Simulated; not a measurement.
# Sn_Sr (0) in a 54-atom cell of SrO (Fm-3m)

One charge state (0) of a substitutional impurity in SrO (Fm-3m), run in a cell of 54 host atoms with 1 Sr taken out and 1 Sn put in.

Calculated with an electronic-structure code; plane-wave PAW DFT, r2SCAN; relaxation and single points of a defect supercell.

### 1. The starting structure

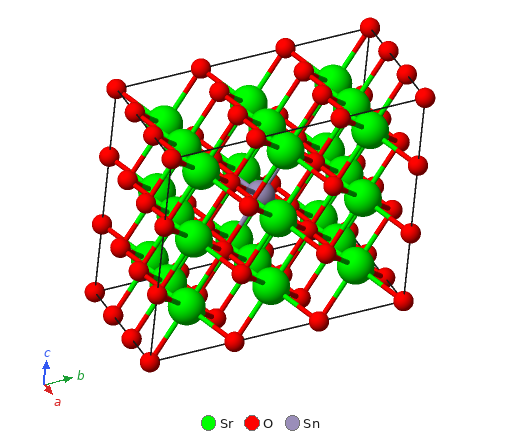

The starting structure, seen slightly off an axis (strontium green, oxygen red, tin purple). Bonds to atoms that aren't drawn are left out. Some periodic images of atoms are drawn too.

The cell holds 54 atoms: 26 Sr, 27 O and 1 Sn. Cell: a = 10.947 Å, b = 10.947 Å, c = 10.947 Å, α = 60.0°, β = 60.0°, γ = 60.0°. It derives from SrO (space group Fm-3m). Nearest the centre at fractional (0.500, 0.500, 0.500): Sn27 at 0.00 Å, O30 at 2.58 Å, O36 at 2.58 Å, O52 at 2.58 Å, O48 at 2.58 Å, O46 at 2.58 Å, O34 at 2.58 Å, Sr11 at 3.65 Å.

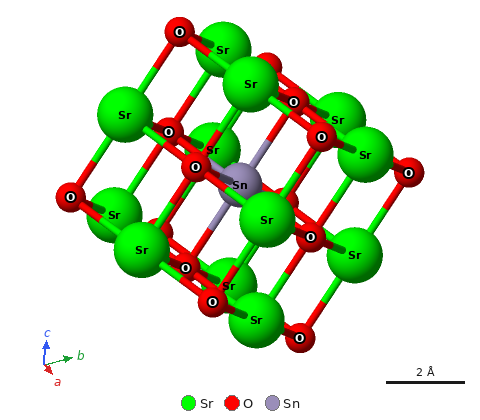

The atoms within 5 Å of the centre.

Coordinates:

```xyz
54
Lattice="0.0000 7.7404 7.7404 7.7404 0.0000 7.7404 7.7404 7.7404 0.0000" Properties=species:S:1:pos:R:3 pbc="T T T"
Sr    2.5801    2.5801    2.5801
O     0.0000    0.0000    0.0000
Sr    5.1603    5.1603    2.5801
O     2.5801    2.5801    0.0000
Sr    7.7404    7.7404    2.5801
O     5.1603    5.1603    0.0000
Sr    5.1603    2.5801    5.1603
O     2.5801    0.0000    2.5801
Sr    7.7404    5.1603    5.1603
O     5.1603    2.5801    2.5801
Sr   10.3205    7.7404    5.1603
O     7.7404    5.1603    2.5801
Sr    7.7404    2.5801    7.7404
O     5.1603    0.0000    5.1603
Sr   10.3205    5.1603    7.7404
O     7.7404    2.5801    5.1603
Sr   12.9007    7.7404    7.7404
O    10.3205    5.1603    5.1603
Sr    2.5801    5.1603    5.1603
O     0.0000    2.5801    2.5801
Sr    5.1603    7.7404    5.1603
O     2.5801    5.1603    2.5801
Sr    7.7404   10.3205    5.1603
O     5.1603    7.7404    2.5801
Sr    5.1603    5.1603    7.7404
O     2.5801    2.5801    5.1603
Sn    7.7404    7.7404    7.7404
O     5.1603    5.1603    5.1603
Sr   10.3205   10.3205    7.7404
O     7.7404    7.7404    5.1603
Sr    7.7404    5.1603   10.3205
O     5.1603    2.5801    7.7404
Sr   10.3205    7.7404   10.3205
O     7.7404    5.1603    7.7404
Sr   12.9007   10.3205   10.3205
O    10.3205    7.7404    7.7404
Sr    2.5801    7.7404    7.7404
O     0.0000    5.1603    5.1603
Sr    5.1603   10.3205    7.7404
O     2.5801    7.7404    5.1603
Sr    7.7404   12.9007    7.7404
O     5.1603   10.3205    5.1603
Sr    5.1603    7.7404   10.3205
O     2.5801    5.1603    7.7404
Sr    7.7404   10.3205   10.3205
O     5.1603    7.7404    7.7404
Sr   10.3205   12.9007   10.3205
O     7.7404   10.3205    7.7404
Sr    7.7404    7.7404   12.9007
O     5.1603    5.1603   10.3205
Sr   10.3205   10.3205   12.9007
O     7.7404    7.7404   10.3205
Sr   12.9007   12.9007   12.9007
O    10.3205   10.3205   10.3205
```

Known beforehand: the electronic dielectric constant, 3.86, and the static one, 21.43, computed on the host (DFPT, PBEsol, on the r2SCAN cell), and a cell off the functional's own equilibrium shifts the ionic part.

The cell's shortest repeat is 10.9 Å.

### 2. Relaxing the atoms, r2SCAN

Random displacements of about 0.05 Å break the site symmetry at the start, so that the relaxation can reach a distorted minimum if there is one. Forces are taken at one point at (¼, ¼, ¼).

The input, q0.relax/input.yaml:

```yaml
crystal:
  lattice:
    - [0.0, 2.58013597, 2.58013597]
    - [2.58013597, 0.0, 2.58013597]
    - [2.58013597, 2.58013597, 0.0]
  atoms:
    - { symbol: Sr, position: [0.5, 0.5, 0.5] }
    - { symbol: O, position: [0.0, 0.0, 0.0] }
  supercell: [3, 3, 3]
  defects: [{ substitution: { at: 26, symbol: Sn } }]
basis:
  ecutwfc: 500
  xc_grid: 2
hamiltonian:
  xc: r2scan
  pseudopotentials: { kind: paw, paw: { folder: soft_1 } }
kpoints:
  mp_grid: { grid: [1, 1, 1], shift: [0.25, 0.25, 0.25] }
scf:
  occupations: { method: fixed }
  max_iter: 100
output:
  forces: true
  charged_corrections: { epsilon: 3.86, static_epsilon: 21.43 }
relax:
  f_tol: 0.02
  max_steps: 80
  random_displacement: { amplitude: 0.05, seed: 3532 }
checkpoint:
  write: "../q0.relax.run"
  compress: false
  write_wavefunctions: true
  write_every: 100000
```

Started as:

```console
$ dft run input.yaml --threads 4 --pin off --max-ram 15073MiB --backend cpu --events-out ev --progress --plain --runs-dir out
```

Numbers of over 12 decimals in the logs are rounded to 6 here.

Log:

```text
[... repeated set-up lines and file paths are left out, and long positions are rounded to six places ...]
Engine: dft, aarch64-unknown-linux-gnu
Pseudopotentials: kind: paw
Pseudopotential: Sr, paw, valence charge 10, recommended cutoff 500 eV (meta_gga), soft_1/Sr.paw
Pseudopotential: O, paw, valence charge 6, recommended cutoff 500 eV (meta_gga), soft_1/O.paw
Pseudopotential: Sn, paw, valence charge 14, recommended cutoff 500 eV (meta_gga), soft_1/Sn.paw
Functional definition: r2SCAN
  parameter k0 = 0.174
  parameter k1 = 0.065
  parameter a1 = 4.9479
  exchange = r2scan_x(k0 = k0, k1 = k1, a1 = a1)
  correlation = r2scan_c
Crystal: 54 atoms, lattice volume = 927.516 Å³
Basis set: ecut = 500 eV, 23505 PW (Γ), exchange–correlation on 160×160×160 points (8 copies of the dense FFT grid, shifted against one another)
Bands: 272, of which v1, the nominal top of the filled ones, is band 218 counted from 1 (217 counted from 0)
Symmetry: 1 space group operations
k-points: 1
Non-local potential: Sr, projectors of the file, l = 0: 3, l = 1: 2, l = 2: 2
Non-local potential: O, projectors of the file, l = 0: 2, l = 1: 2, l = 2: 1
Non-local potential: Sn, projectors of the file, l = 0: 2, l = 1: 2, l = 2: 2, l = 3: 1
PAW form: soft (Blöchl's): semilocal exchange-correlation on the pseudo side does not see the compensation charge
PAW frozen core: Sr, regenerated for the run's functional (the file was generated under x = pbe(κ = 0.804, μ = 0.219515), c = pbe(β = 0.066725))
PAW frozen core: O, regenerated for the run's functional (the file was generated under x = pbe(κ = 0.804, μ = 0.219515), c = pbe(β = 0.066725))
PAW frozen core: Sn, regenerated for the run's functional (the file was generated under x = pbe(κ = 0.804, μ = 0.219515), c = pbe(β = 0.066725))
PAW one-centre angular grid: Sr, 302 points (default); XC on 160 Gauss nodes
PAW one-centre angular grid: O, 302 points (default); XC on 160 Gauss nodes
PAW one-centre angular grid: Sn, 590 points (default); XC on 160 Gauss nodes
Initial density: superposition of atomic densities (chi_scale 0.1, normalization cell, long waves kept (reshape's long-wave potential 0.20 eV rms))
Initial wavefunctions: pseudopotential atomic-orbital guess
Functional: x = r2scan, c = r2scan; τ floored in thin density (d = 2e-4 eV/Å³)
SCF iter   1: F=—  HF=-113913.056987 eV  |F-HF|=—  |Δ(HF+E_count)|=         —  Δρ=7.42e-2  dr2=5.10e1  dr2_τ=1.93e0  ethr=3.10e-3  ⟨swp⟩=7.0  Hψ=1257  notcnv=0  defer=54
preconditioner: auto → Resta (q_TF=auto, 2.406 Å⁻¹)  ε∞=3.2  [insulator: Δε(μ)=0.530 eV  Ē_g=16.130 eV  n_scr=228 (ndim 8)  ℏωp=23.9 eV  f_vac=0.000  ε∞_Penn≈3.2]
SCF iter   2: F=—  HF=-113909.657808 eV  |F-HF|=—  |Δ(HF+E_count)|=    3.40e0  Δρ=3.12e-2  dr2=1.21e1  dr2_τ=1.43e0  ethr=3.10e-3  ⟨swp⟩=8.0  Hψ=546  notcnv=0  defer=52
SCF iter   3: F=—  HF=-113909.019860 eV  |F-HF|=—  |Δ(HF+E_count)|=   6.38e-1  Δρ=1.57e-2  dr2=2.65e0  dr2_τ=1.60e-1  ethr=2.76e-3  ⟨swp⟩=2.0  Hψ=372  notcnv=0  defer=52
SCF iter   4: F=—  HF=-113909.678912 eV  |F-HF|=—  |Δ(HF+E_count)|=   6.59e-1  Δρ=6.26e-3  dr2=4.05e-1  dr2_τ=2.40e-2  ethr=6.08e-4  ⟨swp⟩=4.0  Hψ=397  notcnv=0  defer=51
SCF iter   5: F=—  HF=-113909.719154 eV  |F-HF|=—  |Δ(HF+E_count)|=   4.02e-2  Δρ=2.95e-3  dr2=7.81e-2  dr2_τ=8.17e-3  ethr=9.30e-5  ⟨swp⟩=6.0  Hψ=788  notcnv=0  defer=51
SCF iter   6: F=—  HF=-113909.708458 eV  |F-HF|=—  |Δ(HF+E_count)|=   1.07e-2  Δρ=5.51e-4  dr2=2.29e-3  dr2_τ=2.23e-4  ethr=1.79e-5  ⟨swp⟩=4.0  Hψ=418  notcnv=0  defer=51
SCF iter   7: F=—  HF=-113909.711598 eV  |F-HF|=—  |Δ(HF+E_count)|=   3.14e-3  Δρ=2.63e-4  dr2=5.13e-4  dr2_τ=6.03e-5  ethr=5.26e-7  ⟨swp⟩=3.0  Hψ=488  notcnv=0  defer=51
SCF iter   8: F=—  HF=-113909.711604 eV  |F-HF|=—  |Δ(HF+E_count)|=   6.08e-6  Δρ=1.20e-4  dr2=1.12e-4  dr2_τ=1.39e-5  ethr=1.18e-7  ⟨swp⟩=3.0  Hψ=413  notcnv=0  defer=51
SCF iter   9: F=-113909.711601 eV  HF=-113909.711599 eV  |F-HF|=1.25e-6  |Δ(HF+E_count)|=   4.67e-6  Δρ=2.18e-5  dr2=3.33e-6  dr2_τ=3.15e-7  ethr=2.29e-9  ⟨swp⟩=5.0  Hψ=1189  notcnv=0
SCF 1 converged in 9 iterations: F = -113909.711601 eV  dr2 = 3.33e-6
  greatest PAW one-centre occupation: 0.993 electrons in one spin orbital (limit 2), on the Sn atom at site 26 (counted from 0), in its partial waves of l = 2
relax step   1: F+E_penalty+E_count = -113909.71160057 eV  Δ(F+E_penalty+E_count) = +0.000e0 eV  max|allowed force component| = 5.930e-1 eV/Å  Δτ_max = 0.0000 Å  (9 SCF iters, dr2 threshold 1.00e-5 eV, accepted)
[... the SCF cycles and remarks between the steps are left out from here to the last step ...]
relax step   2: F+E_penalty+E_count = -113908.53692633 eV  Δ(F+E_penalty+E_count) = +1.175e0 eV  max|allowed force component| = 1.389e0 eV/Å  Δτ_max = 0.1967 Å  (7 SCF iters, dr2 threshold 2.20e-5 eV, rejected (line search))
relax step   3: F+E_penalty+E_count = -113910.16712549 eV  Δ(F+E_penalty+E_count) = -4.555e-1 eV  max|allowed force component| = 1.658e-1 eV/Å  Δτ_max = 0.0984 Å  (10 SCF iters, accepted)
relax step   4: F+E_penalty+E_count = -113910.17672174 eV  Δ(F+E_penalty+E_count) = -9.596e-3 eV  max|allowed force component| = 1.654e-1 eV/Å  Δτ_max = 0.0435 Å  (6 SCF iters, dr2 threshold 1.72e-6 eV, accepted)
relax step   5: F+E_penalty+E_count = -113910.19950784 eV  Δ(F+E_penalty+E_count) = -2.279e-2 eV  max|allowed force component| = 2.214e-1 eV/Å  Δτ_max = 0.0816 Å  (8 SCF iters, dr2 threshold 2.14e-6 eV, accepted)
relax step   6: F+E_penalty+E_count = -113910.20421235 eV  Δ(F+E_penalty+E_count) = -4.705e-3 eV  max|allowed force component| = 8.397e-1 eV/Å  Δτ_max = 0.1225 Å  (7 SCF iters, dr2 threshold 4.88e-5 eV, accepted)
relax step   7: F+E_penalty+E_count = -113910.29334162 eV  Δ(F+E_penalty+E_count) = -8.913e-2 eV  max|allowed force component| = 1.354e-1 eV/Å  Δτ_max = 0.1627 Å  (6 SCF iters, dr2 threshold 1.00e-4 eV, accepted)
relax step   8: F+E_penalty+E_count = -113910.30458317 eV  Δ(F+E_penalty+E_count) = -1.124e-2 eV  max|allowed force component| = 2.835e-2 eV/Å  Δτ_max = 0.0340 Å  (6 SCF iters, dr2 threshold 1.15e-6 eV, accepted)
SCF iter   1: F=—  HF=-113910.303251 eV  |F-HF|=—  |Δ(HF+E_count)|=         —  Δρ=3.10e-4  dr2=5.16e-4  dr2_τ=8.07e-3  ethr=9.59e-7  ⟨swp⟩=5.0  Hψ=651  notcnv=0  defer=51
SCF iter   2: F=—  HF=-113910.303152 eV  |F-HF|=—  |Δ(HF+E_count)|=   9.87e-5  Δρ=1.37e-4  dr2=8.95e-5  dr2_τ=1.26e-5  ethr=1.18e-7  ⟨swp⟩=2.0  Hψ=483  notcnv=0  defer=51
SCF iter   3: F=—  HF=-113910.304895 eV  |F-HF|=—  |Δ(HF+E_count)|=   1.74e-3  Δρ=5.37e-5  dr2=2.06e-5  dr2_τ=2.66e-6  ethr=2.05e-8  ⟨swp⟩=2.0  Hψ=417  notcnv=0  defer=51
SCF iter   4: F=—  HF=-113910.304898 eV  |F-HF|=—  |Δ(HF+E_count)|=   2.82e-6  Δρ=2.15e-5  dr2=3.51e-6  dr2_τ=4.50e-7  ethr=4.72e-9  ⟨swp⟩=2.0  Hψ=413  notcnv=0  defer=51
SCF iter   5: F=—  HF=-113910.304899 eV  |F-HF|=—  |Δ(HF+E_count)|=   8.65e-7  Δρ=5.11e-6  dr2=1.64e-7  dr2_τ=2.31e-8  ethr=8.05e-10  ⟨swp⟩=2.0  Hψ=412  notcnv=0  defer=51
SCF iter   6: F=-113910.304899 eV  HF=-113910.304899 eV  |F-HF|=2.60e-8  |Δ(HF+E_count)|=   1.21e-7  Δρ=2.73e-6  dr2=4.99e-8  dr2_τ=6.57e-9  ethr=2.29e-11  ⟨swp⟩=5.0  Hψ=1012  notcnv=0
SCF 9 converged in 6 iterations: F = -113910.304899 eV  dr2 = 4.99e-8
relax step   9: F+E_penalty+E_count = -113910.30489910 eV  Δ(F+E_penalty+E_count) = -3.159e-4 eV  max|allowed force component| = 8.450e-3 eV/Å  Δτ_max = 0.0064 Å  (6 SCF iters, accepted)
NSCF: frozen V_eff on 1 k-points
the band table was solved once a step of the walk had ended and its energy, with any forces and stress, was formed, with the checks that follow a solve (1434 applications of the Hamiltonian). They found nothing against the state; [...]
iter 1 solved again at ethr=1.15e-11 eV; its pass at ethr=3.10e-3 eV (dr2=5.00e-8 eV) is discarded
SCF iter   1: F=—  HF=-113910.304899 eV  |F-HF|=—  |Δ(HF+E_count)|=         —  Δρ=2.73e-6  dr2=4.99e-8  dr2_τ=6.57e-9  ethr=1.15e-11  ⟨swp⟩=1.0  Hψ=755  notcnv=0
SCF iter   2: F=-113910.304899 eV  HF=-113910.304899 eV  |F-HF|=1.46e-11  |Δ(HF+E_count)|=   1.41e-9  Δρ=1.12e-6  dr2=7.50e-9  dr2_τ=2.14e-9  ethr=1.14e-11  ⟨swp⟩=4.0  Hψ=767  notcnv=0
SCF 10 converged in 2 iterations: F = -113910.304899 eV  dr2 = 7.50e-9
NSCF: frozen V_eff on 1 k-points
the band table was solved once a step of the walk had ended and its energy, with any forces and stress, was formed, with the checks that follow a solve (965 applications of the Hamiltonian). They found nothing against the state; [...]
SCF converged after 2 iterations
Free energy (F): -113910.304899 eV
Harris-Foulkes:  -113910.304899 eV  (|F-HF|=1.46e-11)
Internal energy: -113910.304899 eV  (E = F + TS)
E sigma→0 (E₀):  -113910.304899 eV
Fermi energy:    8.853564 eV
--- Per-component energies (eV) ---
  E_band       = -1947.513950
  E_kinetic    = 10881.338382
  E_local      = -24546.777532  (includes V_loc(G=0)·N_el)
  E_nonlocal   = 7587.871134
  E_hartree    = 6865.473464
  E_xc         = -6377.160624
  E_vxc        = -7359.653105  (∫ρ·V_xc dr)
  E_paw        = -79341.205893  (= ΣΔE_a)
  E_vpaw       = -2664.754439  (= ΣTr[D̂ρ^β])
  E_aug_tail   = 0.007372  (compensation charges beyond the density's cutoff)
  E_vtau       = 423.507372  (kinetic-family band-sum trace: ∫τ·v_τ [+ j·A + Jᵃ·Aᵃ] dr)
  E_ewald      = -28975.927172
  E_core_change = -3.924030  (= ΣΔE_core)
  E_smearing   = -0.000000  (= −TS)
  E_closure    = 0.000000  (closes the sum)
  Σ components = -113910.304899   (vs F -113910.304899, Δ=0.00e0)
--- Forces (eV/Å), atoms counted from 1 ---
  atom   1  Sr    -0.00059073     0.00033603     0.00120548
  atom   2  O     -0.00172786    -0.00252333     0.00199717
  [... 6 atoms left out ...]
  atom   9  Sr    -0.00016810    -0.00067008    -0.00209615
  [... 1 atom left out ...]
  atom  11  Sr     0.00420700    -0.00098806    -0.00307563
  [... 3 atoms left out ...]
  atom  15  Sr     0.00218865     0.00092858     0.00105290
  [... 11 atoms left out ...]
  atom  27  Sn     0.00361189     0.00275434    -0.00055596
  [... 2 atoms left out ...]
  atom  30  O      0.00055402     0.00039871     0.00652775
  [... 3 atoms left out ...]
  atom  34  O      0.00359046     0.00681595    -0.00445816
  [... 1 atom left out ...]
  atom  36  O     -0.00834165     0.00069490    -0.00144563
  [... 9 atoms left out ...]
  atom  46  O      0.00657632     0.00468935    -0.00291673
  [... 1 atom left out ...]
  atom  48  O      0.00103495    -0.00682060    -0.00093582
  [... 3 atoms left out ...]
  atom  52  O      0.00252153     0.00265103    -0.00657014
  [... 2 atoms left out ...]
  max |Σ_I F_I| component: 5.01e-3 eV/Å
--- Band table (eV) ---
  k-point 0: bands = ["-25.9195", "-25.8799", "-25.8764", "-25.8264", [... 264 left out ...] "15.5391", "15.6028", "15.6264", "15.7322"]
--- Relaxed structure (9 steps of the walk, 8 accepted, 0 SCFs on fresh bases) ---
  F+E_penalty+E_count = -113910.30489910 eV   max|allowed force component| = 8.450e-3 eV/Å
  atoms:
    - { symbol: Sr, position: [0.164595, 0.165367, 0.168617] }
    - { symbol: O, position: [0.003610, 0.004389, -0.013464] }
    [... 6 atoms left out ...]
    - { symbol: Sr, position: [0.166246, 0.505143, 0.496597] }
    [... 1 atom left out ...]
    - { symbol: Sr, position: [0.159969, 0.498697, 0.841519] }
    [... 3 atoms left out ...]
    - { symbol: Sr, position: [0.166225, 0.830979, 0.496632] }
    [... 11 atoms left out ...]
    - { symbol: Sn, position: [0.487347, 0.488116, 0.535014] }
    [... 2 atoms left out ...]
    - { symbol: O, position: [0.341944, 0.342708, 0.665575] }
    [... 3 atoms left out ...]
    - { symbol: O, position: [0.314930, 0.681849, 0.320779] }
    [... 1 atom left out ...]
    - { symbol: O, position: [0.341674, 0.648871, 0.665342] }
    [... 9 atoms left out ...]
    - { symbol: O, position: [0.681038, 0.315691, 0.320802] }
    [... 1 atom left out ...]
    - { symbol: O, position: [0.648084, 0.342451, 0.665311] }
    [... 3 atoms left out ...]
    - { symbol: O, position: [0.680857, 0.681608, 0.320484] }
    [... 2 atoms left out ...]
```

The job ended after 3.3 min (4 threads of Arm Neoverse V1, shared host; peak memory 2.3 GiB).

The steps of the relaxation:

```csv
step,energy less that of the first step (eV),largest force component (eV/Å)
1,0.0000,0.5930
2,1.1747,1.3894
3,-0.4555,0.1658
4,-0.4651,0.1654
5,-0.4879,0.2214
6,-0.4926,0.8397
7,-0.5817,0.1354
8,-0.5930,0.0283
9,-0.5933,0.0084
```

Relaxation step 2 was tried and not accepted.

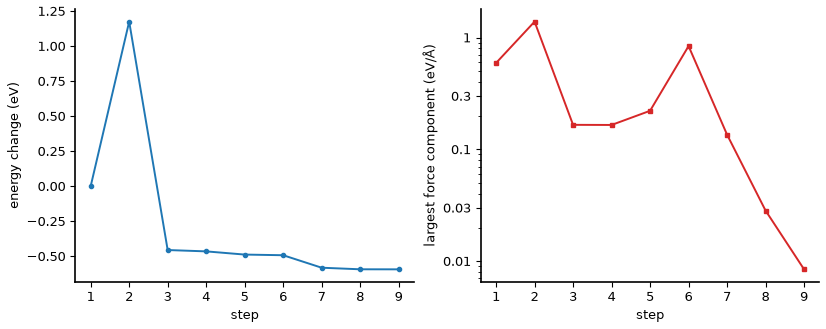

Energy and largest force along the relaxation.

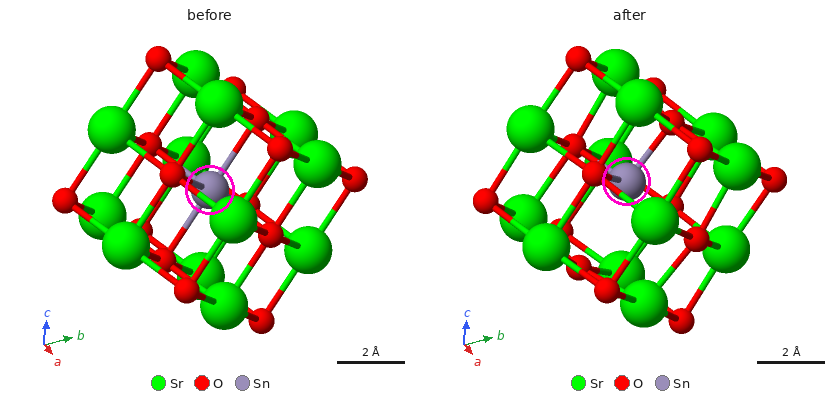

Before and after: the atoms that start within 5 Å of the centre. Sn27, which moves most, is ringed if it is among them.

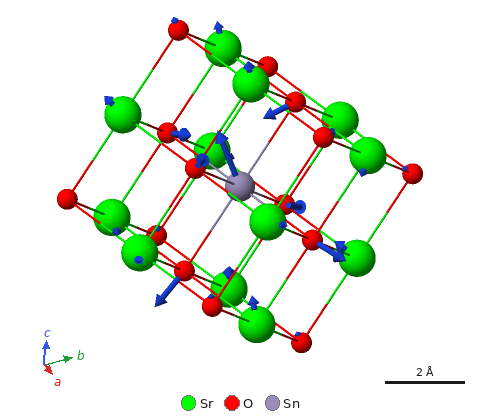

Displacements in the relaxation from the typed sites near the centre, exaggerated, the mean shift taken out; the longest in the cell stands for 0.31 Å.

The atoms that moved most (Å, from the sites as typed, ahead of the random displacement, the mean shift of all atoms taken out):

```csv
atom,dx,dy,dz,length
Sn27,0.180,0.180,-0.182,0.312
O52,0.017,0.017,0.234,0.235
O34,0.021,-0.233,-0.017,0.235
O46,-0.233,0.021,-0.017,0.235
O30,0.065,0.065,0.148,0.174
O48,0.061,-0.148,-0.065,0.172
O36,-0.148,0.061,-0.065,0.172
O2,-0.070,-0.070,0.070,0.121
```

The largest force component ends at 0.0085 eV/Å, within the tolerance of 0.02 eV/Å. The energy fell by 0.59 eV, counted from the randomly displaced start.

Neighbours of Sn27 at the end:

```csv
atom,distance (Å)
O30,2.257
O48,2.259
O36,2.259
O46,3.001
O34,3.002
O52,3.004
Sr23,3.473
Sr11,3.473
Sr29,3.474
```

(Part 1 of 2 ends here.)

[Logs are printed without paths, hosts, clocks, repeated set-up lines and the standing remarks that a program may print on its own settings, such as how far it seeks lower states.]

[Hosts, paths, dates, database ids (printed as entryN), source tags and the programs' standing remarks are cut or masked in the printed files.]

[A defect's name tells the site on which it was built; relaxed atoms can leave that site.]

[For some hosts the program warned that the k-mesh of the response run may be too coarse for force constants and the static dielectric constant; such warnings are not shown here.]
